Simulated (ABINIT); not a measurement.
# Dielectric calculation of PbS (part 1 of 3)

System: PbS (Cmcm, 4 atoms in the cell).
Method: Kohn-Sham DFT of a periodic cell, PBE, PseudoDojo NC SR PBE v0.4.1 standard, no spin polarisation (ABINIT 10.8.3).

The structure derives from a Materials Project entry.

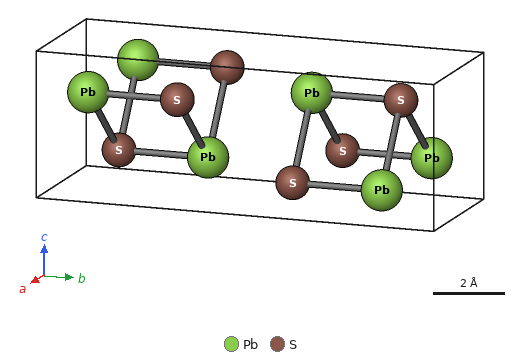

*The structure as given in the input (ball-and-stick view of the cell 2 times as large as that of the calculation, set on its symmetry axes, seen slightly off an axis). An atom can appear more than once, as a periodic image.*

Near neighbours in the periodic cell (some may lie outside the picture): Pb has 5 S at 2.69 to 2.99 Å; S has 5 Pb at 2.69 to 2.99 Å.

**Input**
```
# Datasets
ndtset 3

# Pseudopotentials
pp_dirpath "./"
pseudos "Pb.upf, S.upf"

# Structure
acell 11.9847737919 11.9847737919 8.086744576
rprim
     0.3279612126    -0.9446911892     0.0000000000
     0.3279612126     0.9446911892     0.0000000000
     0.0000000000     0.0000000000     1.0000000000
ntypat 2
znucl 82 16
natom 4
typat 1 1 2 2
chkprim 0
chksymtnons 0
tolsym 1.0e-6
xred
   0.1305633500   0.8694366500            1/4
   0.8694366500   0.1305633500            3/4
   0.3547970900   0.6452029100            1/4
   0.6452029100   0.3547970900            3/4

# Plane-wave basis
ecut 26.0

# k points
ngkpt 4 4 4
nshiftk 1
shiftk 0.0 0.0 0.0

# Exchange and correlation
ixc 11

# Bands and occupations
nband 20
occopt 1

# SCF cycle
nstep 80
diemac 6.0

# Output
prteig 0
prtebands 0
prtwf 0
prtden 0
prtpot 0

# Dataset 1: ground state
kptopt1 1
tolvrs1 1.0e-15
prtwf1 1

# Dataset 2: derivatives of the wave functions by k
iscf2 -3
rfelfd2 2
rfdir2 1 1 1
getwfk2 1
kptopt2 2
nqpt2 1
qpt2 0.0 0.0 0.0
tolwfr2 1.0e-18
prtwf2 1

# Dataset 3: response at q = 0 to electric field
rfelfd3 3
rfdir3 1 1 1
getwfk3 1
getddk3 2
kptopt3 2
nqpt3 1
qpt3 0.0 0.0 0.0
tolvrs3 1.0e-8
```

**File mrgddb.in**
```
merged_DDB
PbS
2
runo_DS1_DDB
runo_DS3_DDB
```

**File anaddb.abi**
```
ddb_filepath "merged_DDB"
output_file "anaddb.abo"
outdata_prefix "ana"
asr 1
chneut 1
dipdip 1
dieflag 2
enunit 0
```

Command:
```bash
mpirun --bind-to none -np 4 abinit run.abi > log 2>&1
mrgddb < mrgddb.in > mrgddb.log 2>&1
anaddb anaddb.abi > anaddb.log 2>&1
```

**Output**
```
.Version 10.8.3 of ABINIT
 DATASET    1 : space group Cm c m (# 63); Bravais oC (1-face-center ortho.)
================================================================================
 Values of the parameters that define the memory need for DATASET  1.
     intxc =       0    ionmov =       0      iscf =       7    lmnmax =       6
     lnmax =       6     mgfft =      60  mpssoang =       3    mqgrid =    3001
     natom =       4  nloc_mem =       1    nspden =       1   nspinor =       1
    nsppol =       1      nsym =       8    n1xccc =    2501    ntypat =       2
    occopt =       1   xclevel =       2
       mpw =        4589          nfft =      144000          nkpt =          21
================================================================================
================================================================================

 DATASET    2 : space group Cm c m (# 63); Bravais oC (1-face-center ortho.)
================================================================================
 Values of the parameters that define the memory need for DATASET  2 (RF).
     intxc =       0      iscf =      -3    lmnmax =       6     lnmax =       6
     mgfft =      60  mpssoang =       3    mqgrid =    3001     natom =       4
  nloc_mem =       1    nspden =       1   nspinor =       1    nsppol =       1
      nsym =       8    n1xccc =    2501    ntypat =       2    occopt =       1
   xclevel =       2
      nfft =      144000          nkpt =          36
================================================================================
================================================================================

 DATASET    3 : space group Cm c m (# 63); Bravais oC (1-face-center ortho.)
================================================================================
 Values of the parameters that define the memory need for DATASET  3 (RF).
     intxc =       0      iscf =       7    lmnmax =       6     lnmax =       6
     mgfft =      60  mpssoang =       3    mqgrid =    3001     natom =       4
  nloc_mem =       1    nspden =       1   nspinor =       1    nsppol =       1
      nsym =       8    n1xccc =    2501    ntypat =       2    occopt =       1
   xclevel =       2
      nfft =      144000          nkpt =          36
================================================================================
================================================================================

--------------------------------------------------------------------------------
------------- Echo of variables that govern the present computation ------------
--------------------------------------------------------------------------------
 -outvars: echo values of preprocessed input variables --------
            acell      1.1984773792E+01  1.1984773792E+01  8.0867445760E+00 Bohr
              amu      2.07200000E+02  3.20660000E+01
          chkprim           0
      chksymtnons           0
           diemac      6.00000000E+00
             ecut      2.60000000E+01 Hartree
           getddk1          0
           getddk2          0
           getddk3          2
           getwfk1          0
           getwfk2          1
           getwfk3          1
             iscf1          7
             iscf2         -3
             iscf3          7
              ixc          11
           jdtset        1    2    3
           kptopt1          1
           kptopt2          2
           kptopt3          2
         kptrlatt        4    0    0      0    4    0      0    0    4
          kptrlen      3.14443276E+01
            natom           4
            nband1         20
            nband2         20
            nband3         20
           ndtset           3
            ngfft          60      60      40
             nkpt1         21
             nkpt2         36
             nkpt3         36
             nqpt1          0
             nqpt2          1
             nqpt3          1
            nstep          80
             nsym           8
           ntypat           2
        optdriver1          0
        optdriver2          1
        optdriver3          1
           prtden           0
        prtebands           0
           prteig           0
            prtwf1          1
            prtwf2          1
            prtwf3          0
           rfelfd1          0
           rfelfd2          2
           rfelfd3          3
            rprim      3.2796121260E-01 -9.4469118920E-01  0.0000000000E+00
                       3.2796121260E-01  9.4469118920E-01  0.0000000000E+00
                       0.0000000000E+00  0.0000000000E+00  1.0000000000E+00
          spgroup          63
           tolsym      1.00000000E-06
           tolvrs1     1.00000000E-15
           tolvrs2     0.00000000E+00
           tolvrs3     1.00000000E-08
           tolwfr1     0.00000000E+00
           tolwfr2     1.00000000E-18
           tolwfr3     0.00000000E+00
            typat      1  1  2  2
           xangst      2.0799526935E+00  4.4268092828E+00  1.0698302343E+00
                       2.0799526935E+00 -4.4268092828E+00  3.2094907028E+00
                       2.0799526935E+00  1.7399074777E+00  1.0698302343E+00
                       2.0799526935E+00 -1.7399074777E+00  3.2094907028E+00
            xcart      3.9305409455E+00  8.3654571560E+00  2.0216861440E+00
                       3.9305409455E+00 -8.3654571560E+00  6.0650584320E+00
                       3.9305409455E+00  3.2879486173E+00  2.0216861440E+00
                       3.9305409455E+00 -3.2879486173E+00  6.0650584320E+00
             xred      1.3056335000E-01  8.6943665000E-01  2.5000000000E-01
                       8.6943665000E-01  1.3056335000E-01  7.5000000000E-01
                       3.5479709000E-01  6.4520291000E-01  2.5000000000E-01
                       6.4520291000E-01  3.5479709000E-01  7.5000000000E-01
            znucl       82.00000   16.00000

================================================================================

 chkinp: Checking input parameters for consistency, jdtset=   1.

 chkinp: Checking input parameters for consistency, jdtset=   2.

 chkinp: Checking input parameters for consistency, jdtset=   3.

================================================================================
== DATASET  1 ==================================================================

--- !DatasetInfo
iteration_state: {dtset: 1, }
dimensions: {natom: 4, nkpt: 21, mband: 20, nsppol: 1, nspinor: 1, nspden: 1, mpw: 4589, }
cutoff_energies: {ecut:  26.0, pawecutdg:  -1.0, }
electrons: {nelect:   4.00000000E+01, charge:   0.00000000E+00, occopt:   1.00000000E+00, tsmear:   1.00000000E-02, }
meta: {optdriver: 0, ionmov: 0, optcell: 0, iscf: 7, paral_kgb: 0, }
...

 Exchange-correlation functional for the present dataset will be:
  GGA: Perdew-Burke-Ernzerhof functional - ixc=11
  J.P.Perdew, K.Burke, M.Ernzerhof, PRL 77, 3865 (1996)

 Real(R)+Recip(G) space primitive vectors, cartesian coordinates (Bohr,Bohr^-1):
 R(1)=  3.9305409-11.3219102  0.0000000  G(1)=  0.1272090 -0.0441622  0.0000000
 R(2)=  3.9305409 11.3219102  0.0000000  G(2)=  0.1272090  0.0441622  0.0000000
 R(3)=  0.0000000  0.0000000  8.0867446  G(3)=  0.0000000  0.0000000  0.1236592
 Unit cell volume ucvol=  7.1974019E+02 bohr^3
 Angles (23,13,12)=  9.00000000E+01  9.00000000E+01  1.41709848E+02 degrees

 getcut: wavevector=  0.0000  0.0000  0.0000  ngfft=  60  60  40
         ecut(hartree)=     26.000   => boxcut(ratio)=   2.15494

--- Pseudopotential description ------------------------------------------------
- pspini: atom type   1  psp file is ./Pb.upf
  82.00000  14.00000  171031                  znucl, zion, pspdat
12 -101130 2 -1 1678                          pspcod,pspxc,lmax,lloc,mmax
     nproj     2     2     2

- pspini: atom type   2  psp file is ./S.upf
  16.00000   6.00000  171031                  znucl, zion, pspdat
12 -101130 2 -1 1146                          pspcod,pspxc,lmax,lloc,mmax
     nproj     2     2     2

   4.28281707E+03                                ecore*ucvol(ha*bohr**3)
--------------------------------------------------------------------------------

================================================================================

--- !BeginCycle
iteration_state: {dtset: 1, }
solver: {iscf: 7, nstep: 80, nline: 4, wfoptalg: 0, }
tolerances: {tolvrs: 1.00E-15, }
...

     iter   Etot(hartree)      deltaE(h)  residm     vres2
 ETOT  1  -161.10329946909    -1.611E+02 3.586E-01 6.645E+02
 ETOT  2  -162.84501594460    -1.742E+00 5.351E-02 4.393E+02
 ETOT  3  -162.90914083041    -6.412E-02 1.484E-02 1.651E+01
 ETOT  4  -162.91190454746    -2.764E-03 9.423E-04 3.690E+00
 ETOT  5  -162.91230993435    -4.054E-04 5.105E-05 4.348E-01
 ETOT  6  -162.91237219474    -6.226E-05 2.398E-06 1.977E-02
 ETOT  7  -162.91237444251    -2.248E-06 1.433E-07 2.596E-03
 ETOT  8  -162.91237495143    -5.089E-07 1.972E-08 2.802E-05
 ETOT  9  -162.91237495618    -4.748E-09 4.271E-10 3.238E-06
 ETOT 10  -162.91237495675    -5.693E-10 6.756E-11 4.917E-08
 ETOT 11  -162.91237495676    -7.248E-12 1.517E-12 1.351E-09
 ETOT 12  -162.91237495676    -2.501E-12 3.133E-13 1.139E-10
 ETOT 13  -162.91237495676     2.842E-13 5.067E-15 4.079E-12
 ETOT 14  -162.91237495676     1.990E-13 9.909E-16 6.427E-14
 ETOT 15  -162.91237495676     7.958E-13 3.643E-17 6.116E-15
 ETOT 16  -162.91237495676     1.222E-12 3.782E-18 1.514E-16

 At SCF step   16       vres2   =  1.51E-16 < tolvrs=  1.00E-15 =>converged.

 Cartesian components of stress tensor (hartree/bohr^3)
  sigma(1 1)= -3.15695107E-05  sigma(3 2)=  0.00000000E+00
  sigma(2 2)= -4.63751473E-05  sigma(3 1)=  0.00000000E+00
  sigma(3 3)= -2.85692227E-05  sigma(2 1)=  0.00000000E+00

--- !ResultsGS
iteration_state: {dtset: 1, }
comment   : Summary of ground state results
lattice_vectors:
- [  3.9305409, -11.3219102,   0.0000000, ]
- [  3.9305409,  11.3219102,   0.0000000, ]
- [  0.0000000,   0.0000000,   8.0867446, ]
lattice_lengths: [  11.98477,   11.98477,    8.08674, ]
lattice_angles: [ 90.000,  90.000, 141.710, ] # degrees, (23, 13, 12)
lattice_volume:   7.1974019E+02
convergence: {deltae:  1.222E-12, res2:  1.514E-16, residm:  3.782E-18, diffor: null, }
etotal    :  -1.62912375E+02
entropy   :   0.00000000E+00
fermie    :   1.31759094E-01
cartesian_stress_tensor: # hartree/bohr^3
- [ -3.15695107E-05,   0.00000000E+00,   0.00000000E+00, ]
- [  0.00000000E+00,  -4.63751473E-05,   0.00000000E+00, ]
- [  0.00000000E+00,   0.00000000E+00,  -2.85692227E-05, ]
pressure_GPa:   1.0446E+00
xred      :
- [  1.3056E-01,   8.6944E-01,   2.5000E-01, Pb]
- [  8.6944E-01,   1.3056E-01,   7.5000E-01, Pb]
- [  3.5480E-01,   6.4520E-01,   2.5000E-01,  S]
- [  6.4520E-01,   3.5480E-01,   7.5000E-01,  S]
cartesian_forces: # hartree/bohr
- [ -7.57459846E-19,   1.94112723E-03,  -3.41424555E-31, ]
- [  9.92746956E-20,  -1.94112723E-03,  -9.26723792E-31, ]
- [  8.72927415E-20,  -2.04986891E-03,   6.34074174E-31, ]
- [  5.70892409E-19,   2.04986891E-03,   6.34074174E-31, ]
force_length_stats: {min:   1.94112723E-03, max:   2.04986891E-03, mean:   1.99549807E-03, }
...

 Integrated electronic density in atomic spheres:
 ------------------------------------------------
 Atom  Sphere_radius  Integrated_density
    1        2.00000         10.04904207
    2        2.00000         10.04904207
    3        2.00000          3.84988689
    4        2.00000          3.84988689
================================================================================

 ----iterations are completed or convergence reached----

 Mean square residual over all n,k,spin=   41.232E-21; max=  37.820E-19
 reduced coordinates (array xred) for    4 atoms
       0.130563350000      0.869436650000      0.250000000000
       0.869436650000      0.130563350000      0.750000000000
       0.354797090000      0.645202910000      0.250000000000
       0.645202910000      0.354797090000      0.750000000000
 rms dE/dt=  1.8454E-02; max dE/dt=  2.3208E-02; dE/dt below (all hartree)
    1       0.021977268201     -0.021977268201      0.000000000000
    2      -0.021977268201      0.021977268201      0.000000000000
    3      -0.023208431688      0.023208431688      0.000000000000
    4       0.023208431688     -0.023208431688      0.000000000000

 cartesian coordinates (angstrom) at end:
    1      2.07995269348360     4.42680928275636     1.06983023427738
    2      2.07995269348360    -4.42680928275636     3.20949070283213
    3      2.07995269348360     1.73990747769946     1.06983023427738
    4      2.07995269348360    -1.73990747769946     3.20949070283213

 cartesian forces (hartree/bohr) at end:
    1     -0.00000000000000     0.00194112723043    -0.00000000000000
    2      0.00000000000000    -0.00194112723043    -0.00000000000000
    3      0.00000000000000    -0.00204986890604     0.00000000000000
    4      0.00000000000000     0.00204986890604     0.00000000000000
 frms,max,avg= 1.1525289E-03 2.0498689E-03   0.000E+00  0.000E+00  0.000E+00 h/b

 cartesian forces (eV/Angstrom) at end:
    1     -0.00000000000000     0.09981677549076    -0.00000000000000
    2      0.00000000000000    -0.09981677549076    -0.00000000000000
    3      0.00000000000000    -0.10540849727545     0.00000000000000
    4      0.00000000000000     0.10540849727545     0.00000000000000
 frms,max,avg= 5.9265420E-02 1.0540850E-01   0.000E+00  0.000E+00  0.000E+00 e/A
 length scales= 11.984773791900 11.984773791900  8.086744576000 bohr
              =  6.342069164198  6.342069164198  4.279320937110 angstroms
 Fermi (or HOMO) energy (hartree) =   0.13176   Average Vxc (hartree)=  -0.36031
 Eigenvalues (hartree) for nkpt=  21  k points:
 kpt#   1, nband= 20, wtk=  0.01563, kpt=  0.0000  0.0000  0.0000 (reduced coord)
  -0.46636   -0.46244   -0.46226   -0.46182   -0.46077   -0.46020   -0.46019   -0.45988
  -0.45963   -0.45808   -0.34071   -0.27509   -0.11398   -0.07928   -0.01793    0.02857
   0.04899    0.07564    0.08213    0.11826
 prteigrs : prtvol=0 or 1, do not print more k-points.

--- !EnergyTerms
iteration_state     : {dtset: 1, }
comment             : Components of total free energy in Hartree
kinetic             :  7.68693822992553E+01
hartree             :  3.16983338017785E+01
xc                  : -4.63263333362475E+01
Ewald energy        : -1.09485257127301E+02
psp_core            :  5.95050428343240E+00
local_psp           : -9.57015096872403E+01
non_local_psp       : -2.59174951904348E+01
total_energy        : -1.62912374956757E+02
total_energy_eV     : -4.43307155919841E+03
band_energy         : -1.01279973730324E+01
...

 Cartesian components of stress tensor (hartree/bohr^3)
  sigma(1 1)= -3.15695107E-05  sigma(3 2)=  0.00000000E+00
  sigma(2 2)= -4.63751473E-05  sigma(3 1)=  0.00000000E+00
  sigma(3 3)= -2.85692227E-05  sigma(2 1)=  0.00000000E+00

-Cartesian components of stress tensor (GPa)         [Pressure=  1.0446E+00 GPa]
- sigma(1 1)= -9.28807070E-01  sigma(3 2)=  0.00000000E+00
- sigma(2 2)= -1.36440394E+00  sigma(3 1)=  0.00000000E+00
- sigma(3 3)= -8.40535553E-01  sigma(2 1)=  0.00000000E+00

================================================================================
== DATASET  2 ==================================================================

--- !DatasetInfo
iteration_state: {dtset: 2, }
dimensions: {natom: 4, nkpt: 36, mband: 20, nsppol: 1, nspinor: 1, nspden: 1, mpw: 4589, }
cutoff_energies: {ecut:  26.0, pawecutdg:  -1.0, }
electrons: {nelect:   4.00000000E+01, charge:   0.00000000E+00, occopt:   1.00000000E+00, tsmear:   1.00000000E-02, }
meta: {optdriver: 1, rfelfd: 2, }
...

 mkfilename : getwfk/=0, take file _WFK from output of DATASET   1.

 Exchange-correlation functional for the present dataset will be:
  GGA: Perdew-Burke-Ernzerhof functional - ixc=11
  J.P.Perdew, K.Burke, M.Ernzerhof, PRL 77, 3865 (1996)

 Real(R)+Recip(G) space primitive vectors, cartesian coordinates (Bohr,Bohr^-1):
 R(1)=  3.9305409-11.3219102  0.0000000  G(1)=  0.1272090 -0.0441622  0.0000000
 R(2)=  3.9305409 11.3219102  0.0000000  G(2)=  0.1272090  0.0441622  0.0000000
 R(3)=  0.0000000  0.0000000  8.0867446  G(3)=  0.0000000  0.0000000  0.1236592
 Unit cell volume ucvol=  7.1974019E+02 bohr^3
 Angles (23,13,12)=  9.00000000E+01  9.00000000E+01  1.41709848E+02 degrees
 setup1 : take into account q-point for computing boxcut.
```
